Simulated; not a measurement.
# Run report: C₂H₅BN (charge +1), single-point calculation

- system: C₂H₅BN, charge +1
- method: RKS wB97M-V/def2-TZVPP

The geometry comes from this level: PBE0-D4/def2-TZVP.

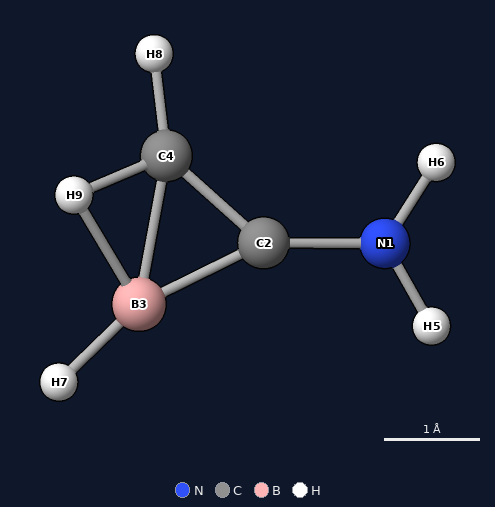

Figure 1. The structure as given in the input (ball-and-stick view, seen on its broad side; atoms are numbered from 1 in the order of the input).

**The input**
```yaml
crystal:
  periodic: [false, false, false]
  atoms:
    - {symbol: N, position_ang: [-0.287624, 1.345750, -0.824230]}
    - {symbol: C, position_ang: [0.074400, 0.280546, -0.177124]}
    - {symbol: B, position_ang: [0.813922, -0.976674, -0.087869]}
    - {symbol: C, position_ang: [-0.425649, -0.536804, 0.809561]}
    - {symbol: H, position_ang: [0.236211, 1.658230, -1.627170]}
    - {symbol: H, position_ang: [-1.088154, 1.894399, -0.546796]}
    - {symbol: H, position_ang: [1.637330, -1.802878, -0.239439]}
    - {symbol: H, position_ang: [-1.303237, -0.591178, 1.445617]}
    - {symbol: H, position_ang: [0.342803, -1.271389, 1.247447]}
basis:
  gaussian: {orbitals: def2-TZVPP}
total_charge: 1
hamiltonian: {xc: {name: wB97M-V}}
```

Machine: 2 threads of Arm Neoverse V2, 23 GiB of memory available, shared host.

Launched with:
```bash
dft run in.yaml --threads 2 --pin off --events-out ev --progress --plain --max-ram 4352MiB
```

**The program's output**
```
Functional definition: wB97M-V
  name "wB97M-V"
  cite "Mardirossian & Head-Gordon, J. Chem. Phys. 144, 214110 (2016) doi:10.1063/1.4952647"
  cite "Becke, J. Chem. Phys. 107, 8554 (1997) doi:10.1063/1.475007"
  cite "Vydrov & Van Voorhis, J. Chem. Phys. 133, 244103 (2010) doi:10.1063/1.3521275"
  # Of w^i u^j: cxij and so on, Table III.
  parameter omega = 0.3/bohr
  parameter cx = 0.15
  parameter cx01 = 1.007
  parameter cx10 = 0.259
  parameter css00 = 0.443
  parameter css04 = -1.437
  parameter css10 = -4.535
  parameter css20 = -3.390
  parameter css43 = 4.278
  parameter cos00 = 1.000
  parameter cos10 = 1.358
  parameter cos20 = 2.924
  parameter cos21 = -8.812
  parameter cos60 = -1.390
  parameter cos61 = 9.142
  parameter b = 6.0
  parameter c = 0.01
  gx(w, u) = 1 - cx + cx01*u + cx10*w
  gss(w, u) = css00 + css04*u^4 + css10*w + css20*w^2 + css43*w^4*u^3
  gos(w, u) = cos00 + cos10*w + (cos20 + cos21*u)*w^2 + (cos60 + cos61*u)*w^6
  exchange = spin_sum(e_x_unif_sr(omega)*gx(b97_w, b97_u_x)) + cx*exact_x_sr(omega) + exact_x_lr(omega)
  correlation = spin_sum(e_c_pw_mod_same_spin*gss(b97_w, b97_u_same))
      + integral(e_c_pw_mod_opposite_spin*gos(b97_w_opposite, b97_u_opposite)) + vv10(b, c)
979 factors; their error is unknown
259 factors; integrals over basis functions are off by at most 1.1e-5 eV
mean field evaluation 1: about -4303.2293 eV, gradient 6.6e1 eV
mean field evaluation 2: about -4306.2946 eV, gradient 5.4e1 eV
mean field evaluation 4: about -4312.2801 eV, gradient 2.3e0 eV
mean field evaluation 8: about -4312.2985 eV, gradient 3.8e-2 eV
mean field evaluation 16: about -4312.2940 eV, gradient 5.6e-5 eV
mean field -4312.29401326 eV, -158.4738820096 hartree, gradient 2.0e-5 eV, S^2 0.000000; 0 other end points of the search recorded, 0 dependent functions left out
reference -4312.29405888 eV, -158.4738836861 hartree; 14, 14 occupied and 180, 180 virtual orbitals, 979 factors
Total energy: -4312.29405888 eV, -158.4738836861 hartree
```

**Summary**

- outcome: converged
- total energy: −4312.2941 eV
- SCF solution under orbital rotations: stable
- wall time: 7 s (CPU time 14 s)
- peak memory: 0.46 GiB
